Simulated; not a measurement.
# SrCl₂: Seebeck coefficient, conductivity and power factor with electrons

SrCl₂, cubic, space group Fm3̄m (No. 225), with a = 6.800 Å, at 600 K. The bands were computed in the unnamed code with PBE and spin–orbit coupling on 14 × 14 × 14 k-points. The curves assume rigid bands and one relaxation time τ for all carriers. The cell was relaxed with LDA.

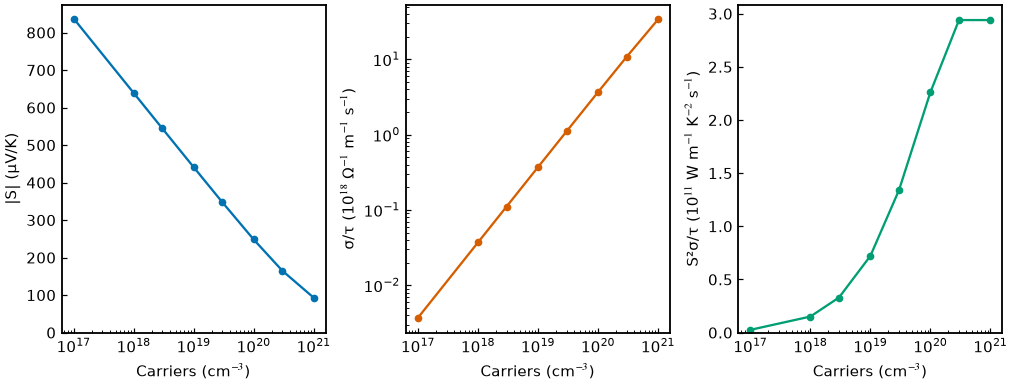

|S| falls with doping while the conductivity rises, so their combination S²σ has a best doping. Of the dopings shown, 3 × 10²⁰ cm⁻³ gives the largest S²σ/τ, 2.94 × 10¹¹ W m⁻¹ K⁻² s⁻¹, with |S| = 165 µV/K. To turn this into a power factor one needs τ, which these bands don't give: with τ = 10 fs it would be 29 µW cm⁻¹ K⁻². A crystal with so wide a gap can hardly be doped like this; the curves show what its bands alone would give.

Measured cost of this study's runs, whether or not they are used above (unnamed code, PBE, spin-orbit, SrCl2, 3 atoms, k-mesh 6×6×6, cutoff 420 eV), all on 2 threads of Arm Neoverse N1, shared host:

| run | dense mesh | runs | wall time |
| --- | --- | --- | --- |
| SCF | – | 1 | 8.1 s |
| SCF, dense-mesh levels and bands, from a saved state | 14×14×14 | 1 | 99 s |
| SCF and states at listed k-points, from a saved state | – | 3 | 20 s to 2.6 min each |
